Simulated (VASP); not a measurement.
# CaSb2: structure and properties in VASP

How well does rev-vdW-DF2 reproduce what experiment finds for CaSb2? The cell is relaxed first, and properties follow on it. The steps: full relaxation (rev-vdW-DF2), second relaxation, single point with fields (rev-vdW-DF2), bands along the symmetry lines (rev-vdW-DF2), total and projected DOS (rev-vdW-DF2), zone-centre phonons (rev-vdW-DF2), bands along the symmetry lines (rev-vdW-DF2 + SOC) and band structure (rev-vdW-DF2), changed input. The start is a computed cell from the Materials Project.

Calculated with VASP 6.6.1; rev-vdW-DF2; plane waves and PAW (Ca_sv, Sb), in the first sound run; inputs show where later runs differ.

Experimental background.

“Superconductivity and Quantum Oscillations in Single Crystals of the Compensated Semimetal CaSb2” (2021, arxiv:2106.06175) reports for CaSb2, monoclinic, by powder XRD (crushed Sb-flux-grown crystals, 300 K): lattice constant a 4.7404 Å [measurement temperature not stated, presumably room temperature]; lattice constant b 4.1796 Å [measurement temperature not stated, presumably room temperature]; lattice constant c 9.0712 Å [measurement temperature not stated, presumably room temperature].

Most raw output is cut from this account.

## (1) The structure

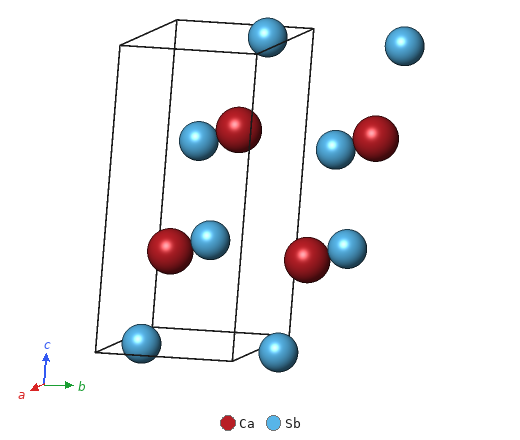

Start, viewed slightly off an axis; calcium red, antimony blue. 1×2×1 cells are drawn.

## (2) Full relaxation (rev-vdW-DF2)

Properties are meant for the cell that this level of theory prefers, so cell and atoms are relaxed first (ISIF = 3) until forces and stress are small; EDIFFG sets the threshold. rev-vdW-DF2 revises the exchange of vdW-DF2 for solids. LUSE_VDW switches on a nonlocal correlation term for dispersion.

File INCAR:

```
SYSTEM = CaSb2
PREC = Accurate
ENCUT = 400
EDIFF = 1E-06
NELM = 100
ISMEAR = 0
SIGMA = 0.05
LREAL = .FALSE.
ALGO = Normal
GGA = MK
AGGAC = 0
LUSE_VDW = .TRUE.
PARAM1 = 0.1234
PARAM2 = 0.711357
ZAB_VDW = -1.8867
LASPH = .TRUE.
NBANDS = 26
LORBIT = 11
LWAVE = .FALSE.
LCHARG = .FALSE.
KPAR = 4
IBRION = 2
NSW = 60
ISIF = 3
EDIFFG = -0.01
```

File POSCAR:

```
CaSb2
1.0
    4.6967320623      0.0000000000      0.0000000000
    0.0000000000      4.2708039100      0.0000000000
   -2.0292980619      0.0000000000      8.7693030101
Ca Sb
2 4
Direct
    0.4092876500      0.2500000000      0.2877824600
    0.5907123500      0.7500000000      0.7122175400
    0.8003916700      0.2500000000      0.0194731400
    0.1996083300      0.7500000000      0.9805268600
    0.0499896000      0.2500000000      0.6169717100
    0.9500104000      0.7500000000      0.3830282900
```

File KPOINTS:

```
Automatic mesh
0
Gamma
5 5 3
0 0 0
```

The projector-augmented-wave data sets are Ca_sv and Sb (PBE family, release 64).

Run with:

```bash
> mpirun -np 4 vasp_std
```

It took 7.5 min on 4 MPI ranks of Intel Xeon 6975P-C (Granite Rapids), shared host; peak memory 2.2 GiB; 30 min of CPU time.

The k-mesh is coarse for a metal. The PAW data sets were made with PBE, which is usual practice but a small mismatch for other functionals. The run keeps the 4 symmetry operations of its start, so it cannot find a distortion of lower symmetry.

Relaxation path:

```
step  energy less that of the first step (eV)  largest force (eV/Å)  pressure (GPa)  volume (Å³)
   1                                   0.0000                0.2442           -0.60       175.90
   2                                  -0.0198                0.1917           -0.08       173.13
   3                                  -0.0265                0.1907            0.91       168.62
   4                                  -0.0283                0.1886            0.58       170.03
   5                                  -0.0416                0.1412            0.22       170.38
   6                                  -0.0464                0.1409           -0.23       170.86
   7                                  -0.0468                0.1387           -0.13       170.75
   8                                  -0.0526                0.1174           -0.10       170.27
   9                                  -0.0546                0.0970           -0.06       169.82
  10                                  -0.0566                0.0664            0.07       169.42
  11                                  -0.0574                0.0357            0.21       169.01
  12                                  -0.0581                0.0158           -0.08       169.99
  13                                  -0.0582                0.0141           -0.02       169.80
  14                                  -0.0584                0.0120           -0.02       169.75
  15                                  -0.0585                0.0092           -0.02       169.69
```

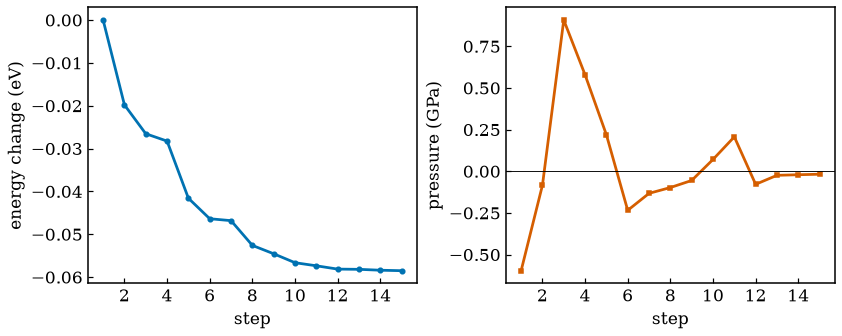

Energy and pressure along the relaxation.

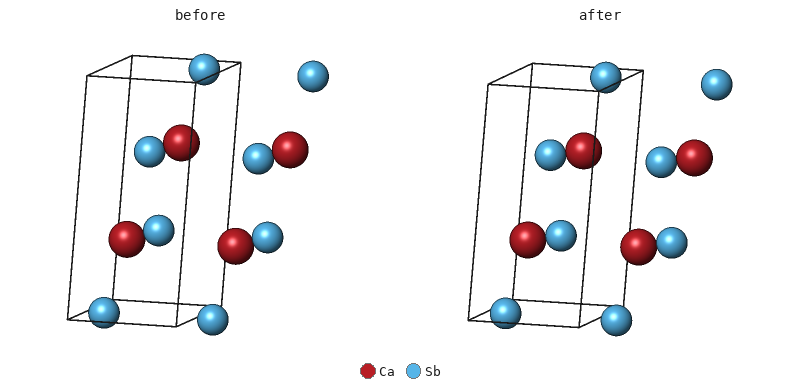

The structure before and after the relaxation, drawn at the same scale.

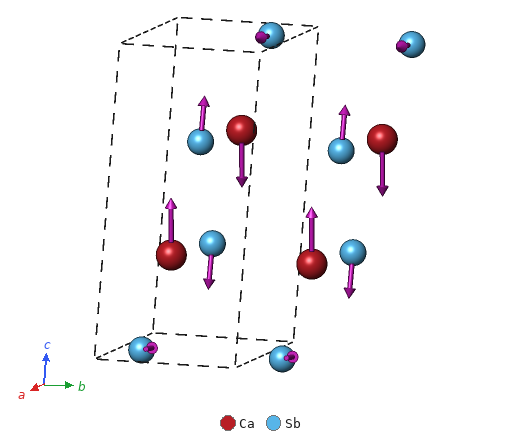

Displacements in the relaxation, exaggerated, measured against the changing cell; the longest in the cell stands for 0.07 Å. 1×2×1 cells are drawn.

```
     cell as run  before   after  change
           a (Å)   4.697   4.614  -1.8 %
           b (Å)   4.271   4.351  +1.9 %
           c (Å)   9.001   8.719  -3.1 %
           β (°)  103.03  104.15  +1.1 %
volume (Å³/atom)   29.32   28.28  -3.5 %
```

The atoms that moved most (Å, as changes of fractional coordinates times the final cell):

```
atom      dx     dy      dz  length
 Ca2  -0.001  0.000  -0.071   0.071
 Ca1   0.001  0.000   0.071   0.071
 Sb5  -0.014  0.000   0.054   0.055
 Sb6   0.014  0.000  -0.054   0.055
 Sb4   0.045  0.000   0.004   0.045
 Sb3  -0.045  0.000  -0.004   0.045
```

Final coordinates:

```xyz
6
Lattice="4.6134 0.0000 -0.0372 0.0000 4.3506 0.0000 -2.0633 0.0000 8.4712" Properties=species:S:1:pos:R:3 pbc="T T T"
Ca    1.2954    1.0876    2.4936
Ca    1.2547    3.2629    5.9404
Sb    3.6076    1.0876    0.1311
Sb   -1.0575    3.2629    8.3029
Sb   -1.0563    1.0876    5.2782
Sb    3.6064    3.2629    3.1558
```

This step gave:

```
electrons                       : 40
bands                           : 26
irreducible k-points            : 24
symmetry operations             : 4
free energy (TOTEN)             : -13.37 eV
energy at zero smearing         : -13.37 eV
Fermi energy                    : 6.446 eV
pressure                        : -0.01777 GPa
metallic                        : yes
SCF cycles over all ionic steps : 105
```

It ends with a largest force of 0.009 eV/Å and a pressure of -0.02 GPa.

## (3) Second relaxation

The basis stayed that of the start cell while the cell moved. A rerun from the cell reached resets it; the error of the finite cutoff stays.

INCAR is that of step 2.

File POSCAR:

```
CaSb2
1.0
    4.6133572544      0.0000000000     -0.0372027754
    0.0000000000      4.3505645166      0.0000000000
   -2.0632943175      0.0000000000      8.4712072377
Ca Sb
2 4
Direct
    0.4132581251      0.2500000000      0.2961817888
    0.5867418749      0.7500000000      0.7038182112
    0.7904648629      0.2500000000      0.0189481984
    0.2095351371      0.7500000000      0.9810518016
    0.0497974111      0.2500000000      0.6232891444
    0.9502025889      0.7500000000      0.3767108556
```

KPOINTS is that of step 2.

Run with:

```bash
> mpirun -np 4 vasp_std
```

It took 36 s on 4 MPI ranks; peak memory 2.1 GiB.

Little changed from the start: no atom moved by 0.005 Å and no cell edge by 0.1 %.

This step gave:

```
pressure                        : -0.02149 GPa
SCF cycles over all ionic steps : 12
```

It ends with a largest force of 0.009 eV/Å and a pressure of -0.02 GPa. The volume moved by under 0.01 %: the run met its threshold at the first step.

## (4) Single point with fields (rev-vdW-DF2)

The relaxed cell gets a fresh self-consistent run, on a basis set for its own volume, to fix the density and to check the remaining stress.

Changes to INCAR since step 3:

```diff
@@ -19,7 +19,5 @@
 LWAVE = .FALSE.
-LCHARG = .FALSE.
-KPAR = 4
-IBRION = 2
-NSW = 60
-ISIF = 3
-EDIFFG = -0.01
+LCHARG = .TRUE.
+ISIF = 2
+LELF = .TRUE.
+LVHAR = .TRUE.
```

POSCAR is that of step 3.

KPOINTS is that of step 3.

Run with:

```bash
> mpirun -np 4 vasp_std
```

It took 16 s on 4 MPI ranks; peak memory 1.1 GiB; 63 s of CPU time.

Numbers from this step:

* SCF cycles: 12
* bands: 28
* pressure: -0.02144 GPa

Valence electrons inside each PAW sphere by angular momentum. Sphere charges, by row:

```
atom  s (e)  p (e)  d (e)  tot (e)
 Ca1   2.03  5.834   0.29    8.155
 Ca2   2.03  5.834   0.29    8.155
 Sb3  1.199    1.2  0.027    2.426
 Sb4  1.199    1.2  0.027    2.426
 Sb5   1.19  1.242  0.025    2.457
 Sb6   1.19  1.242  0.025    2.457
```

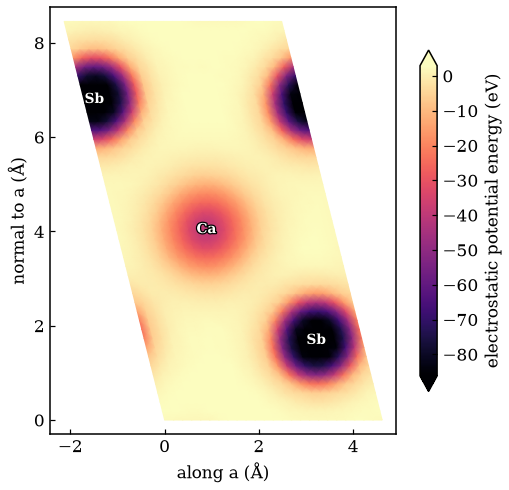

Electrostatic potential energy in the ac plane at fractional y = 0.250, with atoms of Ca and Sb within 0.2 Å of it. With pseudopotentials it is smooth inside the atoms' cores, unlike the true potential. The map starts off the cell's origin, so that atoms lie inside it.

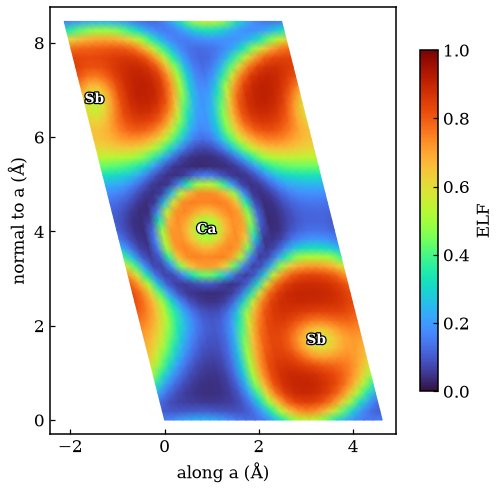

ELF in the ac plane at fractional y = 0.250, with atoms of Ca and Sb within 0.2 Å of it. It is the smooth field of the valence electrons, not physical close to the nuclei. The map starts off the cell's origin, so that atoms lie inside it.

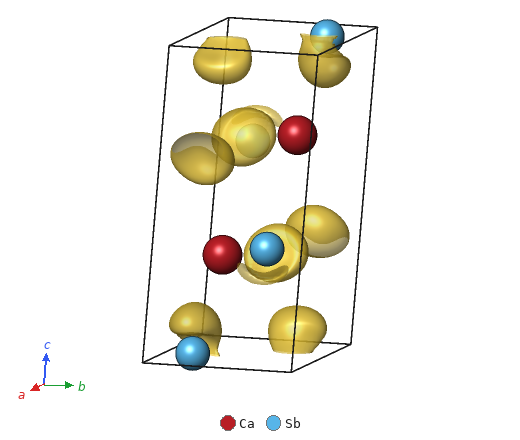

Surface of ELF = 0.83.

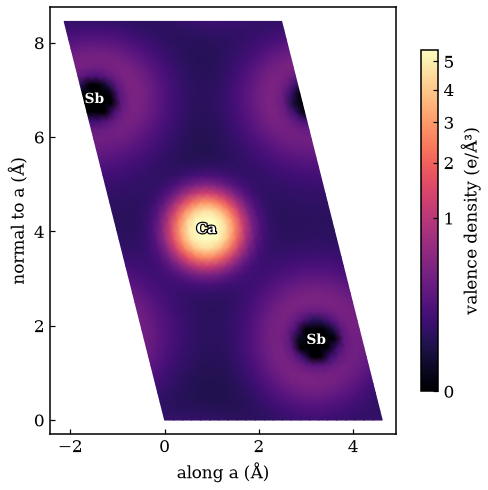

Valence density in the ac plane at fractional y = 0.250, with atoms of Ca and Sb within 0.2 Å of it. It is the smooth field of the valence electrons, not physical close to the nuclei. The map starts off the cell's origin, so that atoms lie inside it. The colour scale is stretched toward low values.

In this run the pressure is -0.02 GPa, small enough to go on.

## (5) Bands along the symmetry lines (rev-vdW-DF2)

The mesh alone shows little of the dispersion and can miss band extrema, so KPOINTS_OPT adds a path through the symmetry points after the self-consistent cycle.

Changes to INCAR since step 4:

```diff
@@ -16,8 +16,6 @@
 LASPH = .TRUE.
-NBANDS = 26
+NBANDS = 36
 LORBIT = 11
 LWAVE = .FALSE.
-LCHARG = .TRUE.
-ISIF = 2
-LELF = .TRUE.
-LVHAR = .TRUE.
+LCHARG = .FALSE.
+KPAR = 4
```

POSCAR is that of step 4.

KPOINTS is that of step 4.

File KPOINTS_OPT:

```
Line mode
16
Line-mode
Reciprocal
  0.00000000   0.00000000   0.00000000 GAMMA
  0.00000000   0.00000000   0.50000000 Y

  0.00000000   0.00000000   0.50000000 Y
 -0.46299122   0.00000000   0.71391175 H

 -0.46299122   0.00000000   0.71391175 H
 -0.50000000   0.00000000   0.50000000 C

 -0.50000000   0.00000000   0.50000000 C
 -0.50000000   0.50000000   0.50000000 E

 -0.50000000   0.50000000   0.50000000 E
 -0.53700878   0.50000000   0.28608825 M1

 -0.53700878   0.50000000   0.28608825 M1
 -0.50000000   0.50000000   0.00000000 A

 -0.50000000   0.50000000   0.00000000 A
 -0.50000000   0.00000000   0.00000000 X

 -0.50000000   0.00000000   0.00000000 X
 -0.53700878   0.00000000   0.28608825 H1

 -0.46299122   0.50000000   0.71391175 M
  0.00000000   0.50000000   0.50000000 D

  0.00000000   0.50000000   0.50000000 D
  0.00000000   0.50000000   0.00000000 Z

  0.00000000   0.00000000   0.50000000 Y
  0.00000000   0.50000000   0.50000000 D
```

Run with:

```bash
> mpirun -np 4 vasp_std
```

The job ended after 80 s (4 MPI ranks; peak memory 2.1 GiB; 5.3 min of CPU time).

Spin-orbit coupling is off here; with elements this heavy it splits and shifts levels by tenths of an eV or more.

This step gave:

| Item | Value |
| --- | --- |
| SCF cycles | 13 |
| bands | 36 |
| pressure | -0.02023 GPa |

Electronic bands along the path, in eV, zero at the Fermi level; # counts the bands kept:

```
    point     #7     #8     #9    #10    #11    #12   #13   #14
        Γ  -2.29  -2.24  -0.67   0.29   0.51   0.84  1.30  1.42
        Y  -2.22  -1.13  -0.82   0.21   0.66   0.74  1.24  1.84
        H  -1.71  -1.30  -1.07  -0.09   0.00   0.37  0.55  0.93
        C  -1.79  -1.64  -1.11  -0.11   0.09   0.40  0.64  0.82
        E  -2.91  -2.91  -1.85  -1.85   1.40   1.40  2.44  2.44
       M1  -2.91  -2.91  -1.70  -1.70   1.10   1.10  2.79  2.79
        A  -2.77  -2.77  -1.54  -1.54   1.17   1.17  2.10  2.10
        X  -2.05  -1.39  -0.73  -0.57  -0.48   0.70  0.73  0.87
       H1  -1.71  -1.30  -1.07  -0.09   0.00   0.37  0.55  0.93
jump to M  -2.91  -2.91  -1.70  -1.70   1.10   1.10  2.79  2.79
        D  -1.75  -1.75  -1.44  -1.44  -0.21  -0.21  1.90  1.90
        Z  -1.31  -1.31  -0.78  -0.78  -0.14  -0.14  0.21  0.21
jump to Y  -2.22  -1.13  -0.82   0.21   0.66   0.74  1.24  1.84
        D  -1.75  -1.75  -1.44  -1.44  -0.21  -0.21  1.90  1.90
```

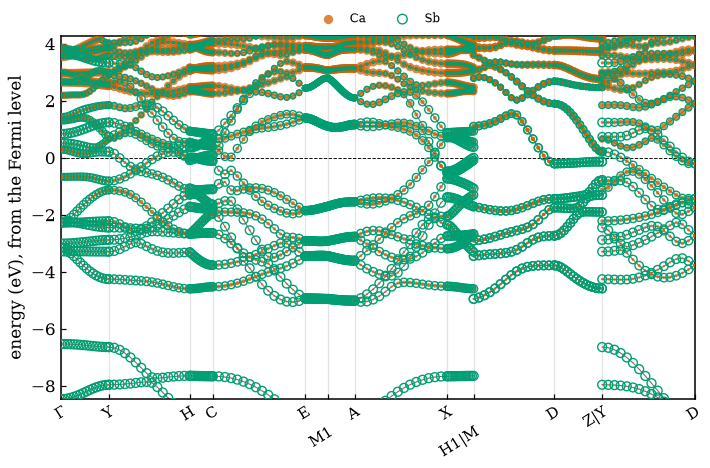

Electronic bands along the path; dots are coloured as in the legend, and their area grows with the weight.

There is no gap at this level.

## (6) Total and projected DOS (rev-vdW-DF2)

Here the states are counted by energy and projected on the atoms. The mesh is finer than in the run before.

Changes to INCAR since step 5:

```diff
@@ -5,3 +5,3 @@
 NELM = 100
-ISMEAR = 0
+ISMEAR = -5
 SIGMA = 0.05
@@ -21 +21,2 @@
 KPAR = 4
+NEDOS = 2001
```

POSCAR is that of step 5.

File KPOINTS:

```
Automatic mesh
0
Gamma
8 8 4
0 0 0
```

Run with:

```bash
> mpirun -np 4 vasp_std
```

Wall time 77 s (4 MPI ranks); peak memory 2.8 GiB; 5.1 min of CPU time.

With tetrahedra the forces and stress of a metal are not exact derivatives of the energy.

Numbers from this step:

- SCF cycles: 16
- irreducible k-points: 90
- free energy (TOTEN): -13.36 eV
- Fermi energy: 6.437 eV
- pressure: -0.04872 GPa
- DOS at the Fermi level: 1.315 states/eV/cell

The density of states has structure finer than the step of the table below, so its rows give means over 1 eV, whole bins alone (the curve runs from -12.0 to 2.35 eV). Peaks (eV: height): total -4.3: 3.79, -2.8: 5.29, -1.5: 4.84, 1.3: 5.11; Sb p -2.8: 1.60, -2.0: 1.38, -1.5: 1.46, 1.3: 1.26; Ca d 1.3: 0.598; Sb s -10.7: 1.34, -8.9: 1.92, -8.4: 1.59, -7.7: 1.36; Ca s -4.4: 0.0816, 1.3: 0.0495.

States under -12.0 eV and over 2.3 eV are left out. The density of states by energy, zero at the Fermi level; means over each step; values in states/eV/cell:

```
energy (eV)  total     Sb p     Ca d    Sb s     Ca s     Ca p
        -11   1.76   0.0253  0.00174   0.885  0.00567   0.0112
        -10   2.05   0.0445  0.00584    1.08  0.00274   0.0114
         -9   1.95   0.0409  0.00791    1.09  0.00142  0.00758
         -8   1.81   0.0402  0.00780    1.05  0.00317  0.00590
         -7  0.304  0.00726  0.00119   0.191   1.5e-4   4.1e-4
         -6      0        0        0       0        0        0
         -5  0.754    0.218  0.00742  0.0108  0.00845  0.00381
         -4   3.24    0.900   0.0345  0.0825   0.0479   0.0272
         -3   4.11     1.23   0.0833   0.100   0.0259   0.0498
         -2   4.12     1.24    0.171   0.121   0.0153   0.0409
         -1   3.08    0.929    0.211  0.0830  0.00747   0.0175
          0   1.83    0.518    0.154  0.0786  0.00853  0.00904
          1   4.01     1.03    0.450   0.145   0.0324   0.0239
```

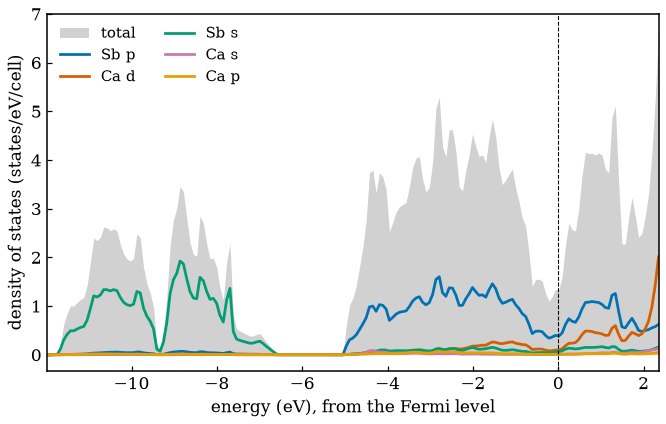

Density of states, plotted against energy.

Force by atom:

```
atom  x (eV/Å)  y (eV/Å)  z (eV/Å)    size
 Ca1    0.0021    0.0000    0.0168  0.0170
 Ca2   -0.0021    0.0000   -0.0168  0.0170
 Sb3   -0.0573    0.0000   -0.0535  0.0784
 Sb4    0.0573    0.0000    0.0535  0.0784
 Sb5   -0.0056    0.0000   -0.0166  0.0175
 Sb6    0.0056    0.0000    0.0166  0.0175
```

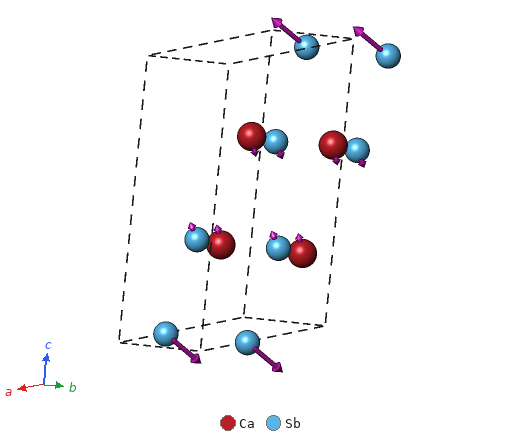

Force as arrows, the longest 0.0784 eV/Å. 1×2×1 cells are drawn.

The finer mesh and the other smearing move the Fermi level by -0.01 eV from the 5×5×3 run, a small shift, which tests the Fermi level alone. Of the states within 0.3 eV of the Fermi level, the largest shares in the PAW spheres are Sb p 29 % and Ca d 8 %. The rest lies in smaller channels or between the spheres.

## (7) Zone-centre phonons (rev-vdW-DF2)

Zone-centre modes test whether the atoms sit at a minimum within this cell. IBRION = 6 takes the force constants from differences of forces between displaced cells, so the forces must be tight.

File INCAR:

```
SYSTEM = CaSb2
PREC = Accurate
ENCUT = 400
EDIFF = 1E-08
NELM = 100
ISMEAR = 1
SIGMA = 0.2
LREAL = .FALSE.
ALGO = Normal
GGA = MK
AGGAC = 0
LUSE_VDW = .TRUE.
PARAM1 = 0.1234
PARAM2 = 0.711357
ZAB_VDW = -1.8867
LASPH = .TRUE.
NBANDS = 26
LORBIT = 11
LWAVE = .FALSE.
LCHARG = .FALSE.
KPAR = 4
IBRION = 6
NFREE = 2
POTIM = 0.015
ISIF = 2
NSW = 1
```

POSCAR is that of step 6.

File KPOINTS:

```
Automatic mesh
0
Gamma
7 7 4
0 0 0
```

Run with:

```bash
> mpirun -np 4 vasp_std
```

Run time: 14 min. Hardware: 4 MPI ranks; peak memory 2.8 GiB; 55 min of CPU time.

The last energy, forces, stress and levels in OUTCAR belong to the last displaced cell, not to the cell of POSCAR.

This step gave:

- bands: 26
- irreducible k-points: 60
- pressure of the cell: -0.03558 GPa
- largest force of the cell: 0.1266 eV/Å

Modes at Γ, with each element's share of the kinetic energy:

```
mode  frequency (cm⁻¹)  symmetry  Ca %  Sb %
   1              -0.2  acoustic    14    86
   2              -0.1  acoustic    14    86
   3              -0.1  acoustic    14    86
   4              38.6        Ag    16    84
   5              42.1        Au     8    92
   6              61.7        Bu     4    96
   7              62.7        Bu     8    92
   8              69.5        Ag     7    93
   9              82.5        Bg    27    73
  10             100.8        Bg     5    95
  11             108.7        Ag     1    99
  12             123.2        Ag    18    82
  13             143.5        Bu    78    22
  14             147.3        Au    78    22
  15             158.9        Bg    68    32
  16             162.2        Ag    76    24
  17             187.9        Ag    82    18
  18             189.8        Bu    82    18
```

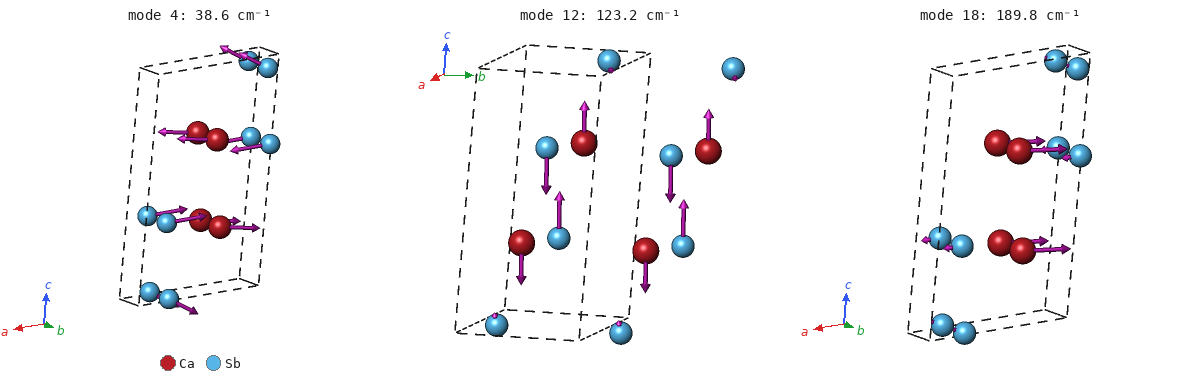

Displacement patterns of modes 4, 12 and 18 at Γ; arrows are exaggerated. 1×2×1 cells are drawn.

The three acoustic modes lie within 0.2 cm⁻¹ of zero, and all others are real. By the characters of their eigenvectors the optical modes sort into (cm⁻¹) Raman active: Ag 39, Ag 70, Bg 83, Bg 101, Ag 109, Ag 123, Bg 159, Ag 162, Ag 188; infrared active: Au 42, Bu 62, Bu 63, Bu 144, Au 147, Bu 190. With a centre of inversion no mode is active in both.

(Continued in part 2 of 2.)

[Lines on the potential files, build, host, timing and source positions are cut from VASP's logs without a mark.]

[Logs are printed without paths, hosts, clocks, repeated set-up lines and the standing remarks that a program may print on its own settings, such as how far it seeks lower states.]

[Hosts, paths, dates, database ids (printed as entryN), source tags and the programs' standing remarks are cut or masked in the printed files.]

[A measured line is paired with the nearest computed mode of its activity, which favours agreement.]

[In band tables of VASP the shares of atoms and orbitals are scaled to a sum of 1 inside the atoms' spheres.]
